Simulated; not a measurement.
# Charge state 0 of S_Cd in CdS (P6_3mc)

How does the lattice of CdS (P6_3mc) respond to S_Cd at charge 0, and which states lie at the filling edge? The model is a cell of 72 host atoms with 1 Cd taken out and 1 S put in.

Program: an electronic-structure code. Level of theory: plane-wave PAW DFT, r2SCAN; relaxation and single points of a defect supercell. Results are calculated unless marked as measured.

### 1. The structure

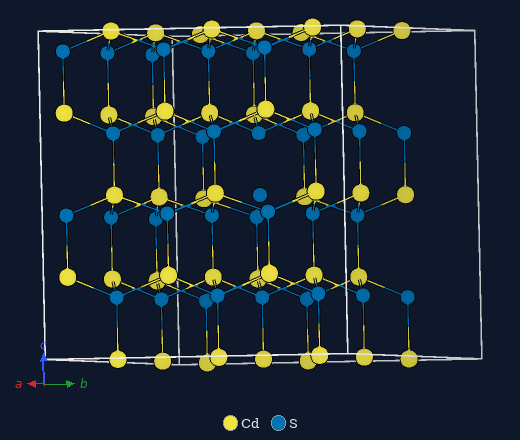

The cell as given, slightly off an axis (cadmium yellow, sulfur blue). Some periodic images of atoms are drawn too.

The cell holds 72 atoms: 35 Cd and 37 S. Cell: a = 12.492 Å, b = 12.492 Å, c = 13.535 Å, α = 90.0°, β = 90.0°, γ = 120.0°. It derives from CdS (space group P6_3mc). Nearest the centre at fractional (0.444, 0.556, 0.500): S38 at 0.00 Å, S11 at 2.54 Å, S43 at 2.54 Å, S35 at 2.54 Å, S40 at 2.55 Å, Cd9 at 4.15 Å, Cd13 at 4.15 Å, Cd41 at 4.15 Å.

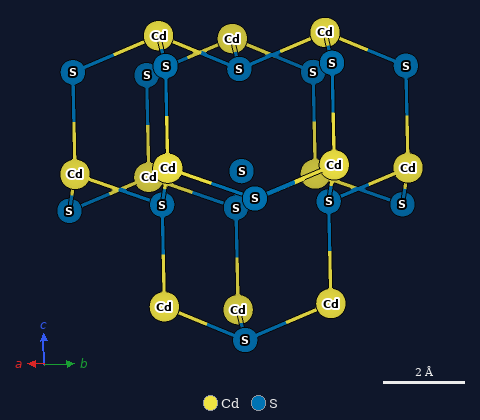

The atoms within 5 Å of the centre.

As a file:

```xyz
72
Lattice="12.4917 0.0000 0.0000 -6.2458 10.8181 0.0000 0.0000 0.0000 13.5350" Properties=species:S:1:pos:R:3 pbc="T T T"
Cd    2.0819    1.2020    3.3845
Cd    0.0000    2.4040    0.0007
S     2.0819    1.2020    5.9344
S     0.0000    2.4040    2.5506
Cd    2.0819    1.2020   10.1520
Cd    0.0000    2.4040    6.7682
S     2.0819    1.2020   12.7019
S     0.0000    2.4040    9.3181
Cd    0.0000    4.8080    3.3845
Cd   -2.0819    6.0101    0.0007
S     0.0000    4.8080    5.9344
S    -2.0819    6.0101    2.5506
Cd    0.0000    4.8080   10.1520
Cd   -2.0819    6.0101    6.7682
S     0.0000    4.8080   12.7019
S    -2.0819    6.0101    9.3181
Cd   -2.0819    8.4141    3.3845
Cd   -4.1639    9.6161    0.0007
S    -2.0819    8.4141    5.9344
S    -4.1639    9.6161    2.5506
Cd   -2.0819    8.4141   10.1520
Cd   -4.1639    9.6161    6.7682
S    -2.0819    8.4141   12.7019
S    -4.1639    9.6161    9.3181
Cd    6.2458    1.2020    3.3845
Cd    4.1639    2.4040    0.0007
S     6.2458    1.2020    5.9344
S     4.1639    2.4040    2.5506
Cd    6.2458    1.2020   10.1520
Cd    4.1639    2.4040    6.7682
S     6.2458    1.2020   12.7019
S     4.1639    2.4040    9.3181
Cd    4.1639    4.8080    3.3845
Cd    2.0819    6.0101    0.0007
S     4.1639    4.8080    5.9344
S     2.0819    6.0101    2.5506
Cd    4.1639    4.8080   10.1520
S     2.0819    6.0101    6.7682
S     4.1639    4.8080   12.7019
S     2.0819    6.0101    9.3181
Cd    2.0819    8.4141    3.3845
Cd    0.0000    9.6161    0.0007
S     2.0819    8.4141    5.9344
S     0.0000    9.6161    2.5506
Cd    2.0819    8.4141   10.1520
Cd    0.0000    9.6161    6.7682
S     2.0819    8.4141   12.7019
S     0.0000    9.6161    9.3181
Cd   10.4097    1.2020    3.3845
Cd    8.3278    2.4040    0.0007
S    10.4097    1.2020    5.9344
S     8.3278    2.4040    2.5506
Cd   10.4097    1.2020   10.1520
Cd    8.3278    2.4040    6.7682
S    10.4097    1.2020   12.7019
S     8.3278    2.4040    9.3181
Cd    8.3278    4.8080    3.3845
Cd    6.2458    6.0101    0.0007
S     8.3278    4.8080    5.9344
S     6.2458    6.0101    2.5506
Cd    8.3278    4.8080   10.1520
Cd    6.2458    6.0101    6.7682
S     8.3278    4.8080   12.7019
S     6.2458    6.0101    9.3181
Cd    6.2458    8.4141    3.3845
Cd    4.1639    9.6161    0.0007
S     6.2458    8.4141    5.9344
S     4.1639    9.6161    2.5506
Cd    6.2458    8.4141   10.1520
Cd    4.1639    9.6161    6.7682
S     6.2458    8.4141   12.7019
S     4.1639    9.6161    9.3181
```

Screening for the image-charge correction: ε∞ = (6.29, 6.29, 6.38), ε0 = (9.82, 9.82, 10.49), computed on the host (DFPT, PBEsol, on the r2SCAN cell), and a cell off the functional's own equilibrium shifts the ionic part.

The cell's shortest repeat is 12.5 Å.

### 2. Relaxation, r2SCAN

Each atom starts 0.05 Å or so off its site in a random direction: a symmetric start keeps its symmetry, and would miss off-centre moves and Jahn–Teller distortions. Forces are taken at one point at (¼, ¼, ¼).

q0.relax/input.yaml

```yaml
crystal:
  lattice:
    - [4.16389211, -3.0e-08, 0.0]
    - [-2.08194603, 3.60603636, 0.0]
    - [0.0, 0.0, 6.76750658]
  atoms:
    - { symbol: Cd, position: [0.66666667, 0.33333333, 0.50010523] }
    - { symbol: Cd, position: [0.33333333, 0.66666667, 0.00010523] }
    - { symbol: S, position: [0.66666667, 0.33333333, 0.87689477] }
    - { symbol: S, position: [0.33333333, 0.66666667, 0.37689477] }
  supercell: [3, 3, 2]
  defects: [{ substitution: { at: 37, symbol: S } }]
basis:
  ecutwfc: 500
  xc_grid: 2
hamiltonian:
  xc: r2scan
  pseudopotentials: { kind: paw, paw: { folder: soft_1 } }
kpoints:
  mp_grid: { grid: [1, 1, 1], shift: [0.25, 0.25, 0.25] }
scf:
  occupations: { method: fixed }
  max_iter: 80
output:
  forces: true
  charged_corrections: { epsilon: [6.29, 6.29, 6.38], static_epsilon: [9.82, 9.82, 10.49] }
relax:
  f_tol: 0.02
  max_steps: 80
  random_displacement: { amplitude: 0.05, seed: 6065 }
checkpoint:
  write: "../q0.relax.run"
  compress: false
  write_wavefunctions: true
  write_every: 100000
```

The run is started by

```console
dft run input.yaml --threads 6 --pin off --max-ram 37683MiB --backend cuda --events-out ev --progress --plain --runs-dir out
```

Numbers of over 12 decimals in the logs are rounded to 6 here.

The program printed:

```text
[... repeated set-up lines and file paths are left out, and long positions are rounded to six places ...]
Engine: dft, x86_64-unknown-linux-gnu
Pseudopotentials: kind: paw
Pseudopotential: Cd, paw, valence charge 20, recommended cutoff 500 eV (meta_gga), soft_1/Cd.paw
Pseudopotential: S, paw, valence charge 6, recommended cutoff 500 eV (meta_gga), soft_1/S.paw
Functional definition: r2SCAN
  parameter k0 = 0.174
  parameter k1 = 0.065
  parameter a1 = 4.9479
  exchange = r2scan_x(k0 = k0, k1 = k1, a1 = a1)
  correlation = r2scan_c
device memory: the entry about to start is reckoned to put 8.5 GiB on a device that reports 67.2 GiB free
GPU FFT provider: cuFFT
GPU libraries: cuBLAS 13.8.2, cuFFT 12.4.0, cuSOLVER 12.3.4
Crystal: 72 atoms, lattice volume = 1829.072 Å³
Basis set: ecut = 500 eV, 46549 PW (Γ), exchange–correlation on 192×192×200 points (8 copies of the dense FFT grid, shifted against one another)
Bands: 554, of which v1, the nominal top of the filled ones, is band 461 counted from 1 (460 counted from 0)
Symmetry: 1 space group operations
k-points: 1
Non-local potential: Cd, projectors of the file, l = 0: 3, l = 1: 2, l = 2: 2, l = 3: 1
Non-local potential: S, projectors of the file, l = 0: 2, l = 1: 2, l = 2: 1
PAW form: soft (Blöchl's): semilocal exchange-correlation on the pseudo side does not see the compensation charge
PAW frozen core: Cd, regenerated for the run's functional (the file was generated under x = pbe(κ = 0.804, μ = 0.219515), c = pbe(β = 0.066725))
PAW frozen core: S, regenerated for the run's functional (the file was generated under x = pbe(κ = 0.804, μ = 0.219515), c = pbe(β = 0.066725))
PAW one-centre angular grid: Cd, 590 points (default); XC on 160 Gauss nodes
PAW one-centre angular grid: S, 302 points (default); XC on 160 Gauss nodes
Initial density: superposition of atomic densities (chi_scale 0.1, normalization cell, long waves kept (reshape's long-wave potential 0.36 eV rms))
Initial wavefunctions: pseudopotential atomic-orbital guess
GPU buffer pool allocated for 921600 grid points (all kernels)
GPU transforms: local potential and band sums: pruned to the plane-wave sphere, on 96×96×100
Functional: x = r2scan, c = r2scan; τ floored in thin density (d = 2e-4 eV/Å³)
SCF iter   1: F=—  HF=-322960.596528 eV  |F-HF|=—  |Δ(HF+E_count)|=         —  Δρ=3.57e-2  dr2=5.25e1  dr2_τ=8.75e-1  ethr=3.10e-3  ⟨swp⟩=5.0  Hψ=1591  notcnv=0  defer=90
preconditioner: auto → Resta (q_TF=auto, 2.434 Å⁻¹)  ε∞=4.3  [insulator: Δε(μ)=0.483 eV  Ē_g=12.178 eV  n_scr=442 (ndim 8)  ℏωp=22.0 eV  f_vac=0.077  ε∞_Penn≈4.3]
SCF iter   2: F=—  HF=-322955.918929 eV  |F-HF|=—  |Δ(HF+E_count)|=    4.68e0  Δρ=1.76e-2  dr2=5.84e0  dr2_τ=8.06e-1  ethr=3.10e-3  ⟨swp⟩=4.0  Hψ=942  notcnv=0  defer=91
SCF iter   3: F=—  HF=-322956.025009 eV  |F-HF|=—  |Δ(HF+E_count)|=   1.06e-1  Δρ=1.09e-2  dr2=2.06e0  dr2_τ=9.35e-2  ethr=6.33e-4  ⟨swp⟩=3.0  Hψ=940  notcnv=0  defer=91
SCF iter   4: F=—  HF=-322956.636131 eV  |F-HF|=—  |Δ(HF+E_count)|=   6.11e-1  Δρ=9.66e-3  dr2=2.90e0  dr2_τ=8.84e-2  ethr=2.24e-4  ⟨swp⟩=4.0  Hψ=793  notcnv=0  defer=91
SCF iter   5: F=—  HF=-322956.394699 eV  |F-HF|=—  |Δ(HF+E_count)|=   2.41e-1  Δρ=5.57e-3  dr2=7.68e-1  dr2_τ=1.16e-2  ethr=2.24e-4  ⟨swp⟩=3.0  Hψ=758  notcnv=0  defer=91
SCF iter   6: F=—  HF=-322956.339106 eV  |F-HF|=—  |Δ(HF+E_count)|=   5.56e-2  Δρ=4.94e-3  dr2=5.74e-1  dr2_τ=1.03e-2  ethr=8.33e-5  ⟨swp⟩=3.0  Hψ=940  notcnv=0  defer=91
SCF iter   7: F=—  HF=-322956.335274 eV  |F-HF|=—  |Δ(HF+E_count)|=   3.83e-3  Δρ=2.23e-3  dr2=1.07e-1  dr2_τ=1.95e-3  ethr=6.23e-5  ⟨swp⟩=2.0  Hψ=471  notcnv=0  defer=90
SCF iter   8: F=—  HF=-322956.343080 eV  |F-HF|=—  |Δ(HF+E_count)|=   7.81e-3  Δρ=1.64e-3  dr2=6.75e-2  dr2_τ=1.43e-3  ethr=1.17e-5  ⟨swp⟩=3.0  Hψ=792  notcnv=0  defer=91
SCF iter   9: F=—  HF=-322956.349687 eV  |F-HF|=—  |Δ(HF+E_count)|=   6.61e-3  Δρ=7.79e-4  dr2=1.37e-2  dr2_τ=2.64e-4  ethr=7.32e-6  ⟨swp⟩=2.0  Hψ=471  notcnv=0  defer=89
SCF iter  10: F=—  HF=-322956.358032 eV  |F-HF|=—  |Δ(HF+E_count)|=   8.35e-3  Δρ=8.41e-4  dr2=1.82e-2  dr2_τ=3.66e-4  ethr=1.49e-6  ⟨swp⟩=2.0  Hψ=790  notcnv=0  defer=87
SCF iter  11: F=—  HF=-322956.365578 eV  |F-HF|=—  |Δ(HF+E_count)|=   7.55e-3  Δρ=2.69e-4  dr2=1.83e-3  dr2_τ=3.87e-5  ethr=1.49e-6  ⟨swp⟩=2.0  Hψ=468  notcnv=0  defer=87
SCF iter  12: F=—  HF=-322956.345878 eV  |F-HF|=—  |Δ(HF+E_count)|=   1.97e-2  Δρ=2.65e-4  dr2=1.84e-3  dr2_τ=4.99e-5  ethr=1.99e-7  ⟨swp⟩=2.0  Hψ=875  notcnv=0  defer=87
SCF iter  13: F=—  HF=-322956.345905 eV  |F-HF|=—  |Δ(HF+E_count)|=   2.65e-5  Δρ=3.01e-4  dr2=2.30e-3  dr2_τ=1.29e-5  ethr=1.99e-7  ⟨swp⟩=1.0  Hψ=467  notcnv=0  defer=87
SCF iter  14: F=—  HF=-322956.345849 eV  |F-HF|=—  |Δ(HF+E_count)|=   5.62e-5  Δρ=2.30e-5  dr2=1.56e-5  dr2_τ=1.86e-6  ethr=1.99e-7  ⟨swp⟩=1.0  Hψ=467  notcnv=0  defer=87
SCF iter  15: F=—  HF=-322956.345852 eV  |F-HF|=—  |Δ(HF+E_count)|=   3.60e-6  Δρ=4.37e-5  dr2=4.69e-5  dr2_τ=8.34e-7  ethr=1.08e-9  ⟨swp⟩=4.0  Hψ=1661  notcnv=0
SCF iter  16: F=-322956.345847 eV  HF=-322956.345851 eV  |F-HF|=4.15e-6  |Δ(HF+E_count)|=   8.45e-7  Δρ=1.58e-5  dr2=6.18e-6  dr2_τ=2.73e-8  ethr=1.08e-9  ⟨swp⟩=2.0  Hψ=1807  notcnv=0
SCF 1 converged in 16 iterations: F = -322956.345847 eV  dr2 = 6.18e-6
  greatest PAW one-centre occupation: 1.002 electrons in one spin orbital (limit 2), on the Cd atom at site 40 (counted from 0), in its partial waves of l = 0
relax step   1: F+E_penalty+E_count = -322956.34584716 eV  Δ(F+E_penalty+E_count) = +0.000e0 eV  max|allowed force component| = 7.764e-1 eV/Å  Δτ_max = 0.0000 Å  (16 SCF iters, dr2 threshold 1.00e-5 eV, accepted)
[... the SCF cycles and remarks between the steps are left out from here to the last step ...]
relax step   2: F+E_penalty+E_count = -322957.15296743 eV  Δ(F+E_penalty+E_count) = -8.071e-1 eV  max|allowed force component| = 1.712e0 eV/Å  Δτ_max = 0.1960 Å  (11 SCF iters, dr2 threshold 3.77e-5 eV, accepted)
relax step   3: F+E_penalty+E_count = -322957.68917516 eV  Δ(F+E_penalty+E_count) = -5.362e-1 eV  max|allowed force component| = 2.262e0 eV/Å  Δτ_max = 0.1947 Å  (11 SCF iters, dr2 threshold 1.00e-4 eV, accepted)
relax step   4: F+E_penalty+E_count = -322958.25000855 eV  Δ(F+E_penalty+E_count) = -5.608e-1 eV  max|allowed force component| = 1.020e0 eV/Å  Δτ_max = 0.1950 Å  (6 SCF iters, dr2 threshold 1.00e-4 eV, accepted)
relax step   5: F+E_penalty+E_count = -322958.59314086 eV  Δ(F+E_penalty+E_count) = -3.431e-1 eV  max|allowed force component| = 7.581e-1 eV/Å  Δτ_max = 0.1949 Å  (6 SCF iters, dr2 threshold 1.00e-4 eV, accepted)
relax step   6: F+E_penalty+E_count = -322958.73390809 eV  Δ(F+E_penalty+E_count) = -1.408e-1 eV  max|allowed force component| = 2.691e-1 eV/Å  Δτ_max = 0.1952 Å  (6 SCF iters, dr2 threshold 1.00e-4 eV, accepted)
relax step   7: F+E_penalty+E_count = -322958.78171275 eV  Δ(F+E_penalty+E_count) = -4.780e-2 eV  max|allowed force component| = 1.486e-1 eV/Å  Δτ_max = 0.1063 Å  (6 SCF iters, dr2 threshold 9.12e-6 eV, accepted)
relax step   8: F+E_penalty+E_count = -322958.78751311 eV  Δ(F+E_penalty+E_count) = -5.800e-3 eV  max|allowed force component| = 3.346e-1 eV/Å  Δτ_max = 0.1279 Å  (7 SCF iters, dr2 threshold 2.78e-6 eV, accepted)
relax step   9: F+E_penalty+E_count = -322958.81251641 eV  Δ(F+E_penalty+E_count) = -2.500e-2 eV  max|allowed force component| = 5.521e-2 eV/Å  Δτ_max = 0.1009 Å  (5 SCF iters, dr2 threshold 3.42e-5 eV, accepted)
SCF iter   1: F=—  HF=-322958.763940 eV  |F-HF|=—  |Δ(HF+E_count)|=         —  Δρ=3.91e-4  dr2=1.90e-3  dr2_τ=4.48e-2  ethr=3.61e-6  ⟨swp⟩=5.0  Hψ=1297  notcnv=0  defer=91
SCF iter   2: F=—  HF=-322958.787721 eV  |F-HF|=—  |Δ(HF+E_count)|=   2.38e-2  Δρ=1.95e-4  dr2=3.58e-4  dr2_τ=4.17e-5  ethr=2.06e-7  ⟨swp⟩=2.0  Hψ=1078  notcnv=0  defer=91
SCF iter   3: F=—  HF=-322958.787950 eV  |F-HF|=—  |Δ(HF+E_count)|=   2.30e-4  Δρ=1.06e-4  dr2=1.21e-4  dr2_τ=8.82e-6  ethr=3.88e-8  ⟨swp⟩=2.0  Hψ=928  notcnv=0  defer=90
SCF iter   4: F=—  HF=-322958.813531 eV  |F-HF|=—  |Δ(HF+E_count)|=   2.56e-2  Δρ=1.40e-5  dr2=4.91e-6  dr2_τ=2.33e-7  ethr=1.32e-8  ⟨swp⟩=2.0  Hψ=928  notcnv=0  defer=87
SCF iter   5: F=—  HF=-322958.813533 eV  |F-HF|=—  |Δ(HF+E_count)|=   1.50e-6  Δρ=5.23e-6  dr2=6.32e-7  dr2_τ=1.77e-8  ethr=5.33e-10  ⟨swp⟩=2.0  Hψ=883  notcnv=0  defer=87
SCF iter   6: F=-322958.813533 eV  HF=-322958.813533 eV  |F-HF|=4.07e-8  |Δ(HF+E_count)|=   2.07e-7  Δρ=1.85e-6  dr2=9.10e-8  dr2_τ=6.04e-9  ethr=1.08e-11  ⟨swp⟩=5.0  Hψ=2086  notcnv=0
SCF 10 converged in 6 iterations: F = -322958.813533 eV  dr2 = 9.10e-8
relax step  10: F+E_penalty+E_count = -322958.81353278 eV  Δ(F+E_penalty+E_count) = -1.016e-3 eV  max|allowed force component| = 1.252e-2 eV/Å  Δτ_max = 0.0102 Å  (6 SCF iters, accepted)
NSCF: frozen V_eff on 1 k-points
the band table was solved once a step of the walk had ended and its energy, with any forces and stress, was formed, with the checks that follow a solve (2797 applications of the Hamiltonian). They found nothing against the state; [...]
iter 1 solved again at ethr=9.89e-12 eV; its pass at ethr=3.10e-3 eV (dr2=9.12e-8 eV) is discarded
SCF iter   1: F=—  HF=-322958.813533 eV  |F-HF|=—  |Δ(HF+E_count)|=         —  Δρ=1.85e-6  dr2=9.10e-8  dr2_τ=6.03e-9  ethr=9.89e-12  ⟨swp⟩=2.0  Hψ=2001  notcnv=0
SCF iter   2: F=-322958.813533 eV  HF=-322958.813533 eV  |F-HF|=3.84e-9  |Δ(HF+E_count)|=   9.43e-9  Δρ=7.60e-7  dr2=2.08e-8  dr2_τ=4.81e-10  ethr=9.87e-12  ⟨swp⟩=4.0  Hψ=1589  notcnv=0
SCF 11 converged in 2 iterations: F = -322958.813533 eV  dr2 = 2.08e-8
NSCF: frozen V_eff on 1 k-points
the band table was solved once a step of the walk had ended and its energy, with any forces and stress, was formed, with the checks that follow a solve (2018 applications of the Hamiltonian). They found nothing against the state; [...]
SCF converged after 2 iterations
Free energy (F): -322958.813533 eV
Harris-Foulkes:  -322958.813533 eV  (|F-HF|=3.84e-9)
Internal energy: -322958.813533 eV  (E = F + TS)
E sigma→0 (E₀):  -322958.813533 eV
Fermi energy:    6.604834 eV
--- Per-component energies (eV) ---
  E_band       = -19024.821282
  E_kinetic    = 19302.363403
  E_local      = -144791.543581  (includes V_loc(G=0)·N_el)
  E_nonlocal   = 5524.695325
  E_hartree    = 65891.709384
  E_xc         = -8297.442082
  E_vxc        = -10863.532131  (∫ρ·V_xc dr)
  E_paw        = -167097.409342  (= ΣΔE_a)
  E_vpaw       = -20656.560505  (= ΣTr[D̂ρ^β])
  E_aug_tail   = 0.000385  (compensation charges beyond the density's cutoff)
  E_vtau       = 676.333216  (kinetic-family band-sum trace: ∫τ·v_τ [+ j·A + Jᵃ·Aᵃ] dr)
  E_ewald      = -93467.358890
  E_core_change = -23.828135  (= ΣΔE_core)
  E_smearing   = -0.000000  (= −TS)
  E_closure    = -0.000000  (closes the sum)
  Σ components = -322958.813533   (vs F -322958.813533, Δ=0.00e0)
--- Forces (eV/Å), atoms counted from 1 ---
  atom   1  Cd     0.00056405     0.00025805    -0.00226765
  atom   2  Cd    -0.00104890    -0.00055194     0.00079433
  [... 6 atoms left out ...]
  atom   9  Cd    -0.00142355     0.00072987    -0.00666292
  [... 1 atom left out ...]
  atom  11  S      0.00294061     0.00712144     0.00608271
  [... 1 atom left out ...]
  atom  13  Cd    -0.00071491     0.00132403    -0.00496195
  [... 21 atoms left out ...]
  atom  35  S     -0.01225868     0.01020571     0.00440318
  [... 1 atom left out ...]
  atom  37  Cd    -0.00148775     0.00655974     0.00736017
  atom  38  S      0.01257616    -0.01013077    -0.00959947
  [... 1 atom left out ...]
  atom  40  S      0.00640405    -0.00238187    -0.00375539
  atom  41  Cd    -0.00175675    -0.00030357     0.00524050
  [... 1 atom left out ...]
  atom  43  S      0.00042232     0.00509388    -0.00605052
  [... 1 atom left out ...]
  atom  45  Cd    -0.00153162    -0.00272715     0.00193363
  [... 27 atoms left out ...]
  max |Σ_I F_I| component: 4.05e-3 eV/Å
--- Band table (eV) ---
  k-point 0: bands = ["-98.0992", "-98.0406", "-98.0378", "-97.9897", [... 546 left out ...] "13.6381", "13.6597", "13.7017", "13.7324"]
--- Relaxed structure (10 steps of the walk, 10 accepted, 0 SCFs on fresh bases) ---
  F+E_penalty+E_count = -322958.81353278 eV   max|allowed force component| = 1.252e-2 eV/Å
  atoms:
    - { symbol: Cd, position: [0.217141, 0.110218, 0.248789] }
    - { symbol: Cd, position: [0.110119, 0.223797, -0.002688] }
    [... 6 atoms left out ...]
    - { symbol: Cd, position: [0.213639, 0.441474, 0.256760] }
    [... 1 atom left out ...]
    - { symbol: S, position: [0.226307, 0.447583, 0.439000] }
    [... 1 atom left out ...]
    - { symbol: Cd, position: [0.220521, 0.436536, 0.738118] }
    [... 21 atoms left out ...]
    - { symbol: S, position: [0.555479, 0.447227, 0.458939] }
    [... 1 atom left out ...]
    - { symbol: Cd, position: [0.569868, 0.432643, 0.757588] }
    - { symbol: S, position: [0.514509, 0.578016, 0.531159] }
    [... 1 atom left out ...]
    - { symbol: S, position: [0.455891, 0.542073, 0.684225] }
    - { symbol: Cd, position: [0.552602, 0.780686, 0.247788] }
    [... 1 atom left out ...]
    - { symbol: S, position: [0.555656, 0.793251, 0.431632] }
    [... 1 atom left out ...]
    - { symbol: Cd, position: [0.559803, 0.775058, 0.746525] }
    [... 27 atoms left out ...]
```

Run time: 24 s. Hardware: 1 × NVIDIA H100 80GB HBM3 with 6 threads of AMD EPYC 7R13 (Zen 3), shared host; peak memory 3 GiB; 35 s of CPU time.

Relaxation path:

```
step  energy less that of the first step (eV)  largest force component (eV/Å)
   1                                   0.0000                          0.7764
   2                                  -0.8071                          1.7117
   3                                  -1.3433                          2.2624
   4                                  -1.9042                          1.0205
   5                                  -2.2473                          0.7581
   6                                  -2.3881                          0.2691
   7                                  -2.4359                          0.1486
   8                                  -2.4417                          0.3346
   9                                  -2.4667                          0.0552
  10                                  -2.4677                          0.0125
```

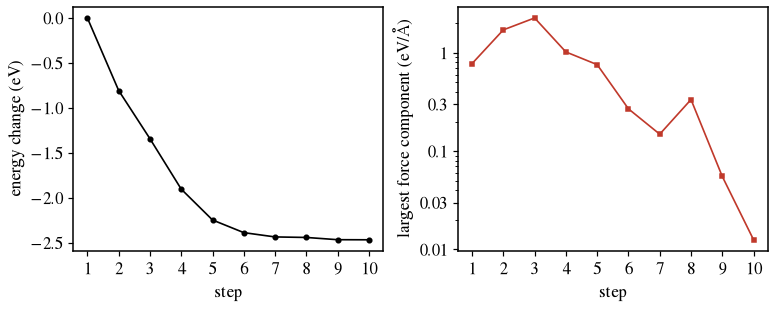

Energy and largest force along the relaxation.

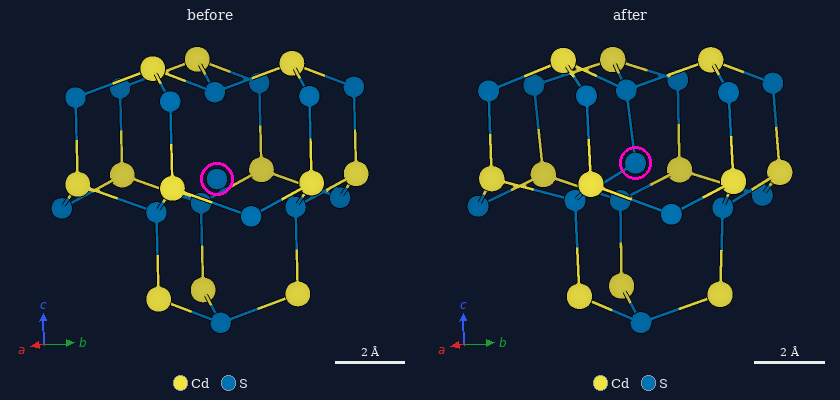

Before and after: the atoms that start within 5 Å of the centre. S38, which moves most, is ringed if it is among them.

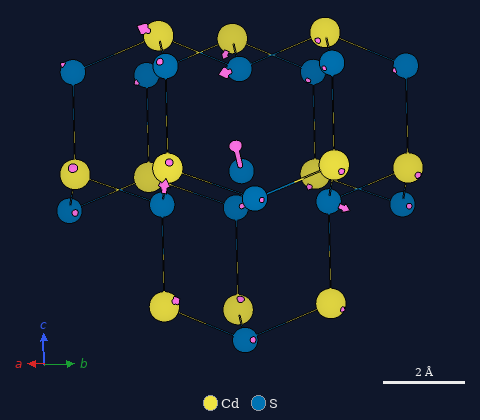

Displacements in the relaxation from the typed sites near the centre, exaggerated, the mean shift taken out; the longest in the cell stands for 0.88 Å.

The atoms that moved most (Å, from the sites as typed, ahead of the random displacement, the mean shift of all atoms taken out):

```csv
atom,dx,dy,dz,length
S38,0.735,0.256,0.418,0.884
Cd37,0.253,-0.114,0.099,0.294
S35,-0.018,0.043,0.274,0.278
S40,0.227,-0.133,-0.060,0.270
S43,-0.095,0.181,-0.095,0.225
Cd30,-0.140,-0.092,0.071,0.182
Cd13,0.028,-0.072,-0.164,0.182
Cd33,-0.140,0.062,0.060,0.164
```

The largest force component ends at 0.0125 eV/Å, within the tolerance of 0.02 eV/Å. The energy fell by 2.47 eV, counted from the randomly displaced start.

Neighbours of S38 at the end:

| atom | distance (Å) |
| --- | --- |
| S40 | 2.168 |
| S35 | 2.173 |
| S43 | 2.815 |
| S11 | 3.362 |
| Cd62 | 3.556 |
| Cd70 | 3.617 |
| Cd45 | 3.672 |
| Cd37 | 3.798 |

Among the atoms that came to bonding distance: S35–S38 2.17 Å (from 2.54); S40–S38 2.17 Å (from 2.55).

[end of part 1 of 2]

[Logs are printed without paths, hosts, clocks, repeated set-up lines and the standing remarks that a program may print on its own settings, such as how far it seeks lower states.]

[Hosts, paths, dates, database ids (printed as entryN), source tags and the programs' standing remarks are cut or masked in the printed files.]

[A defect's name tells the site on which it was built; relaxed atoms can leave that site.]

[For some hosts the program warned that the k-mesh of the response run may be too coarse for force constants and the static dielectric constant; such warnings are not shown here.]
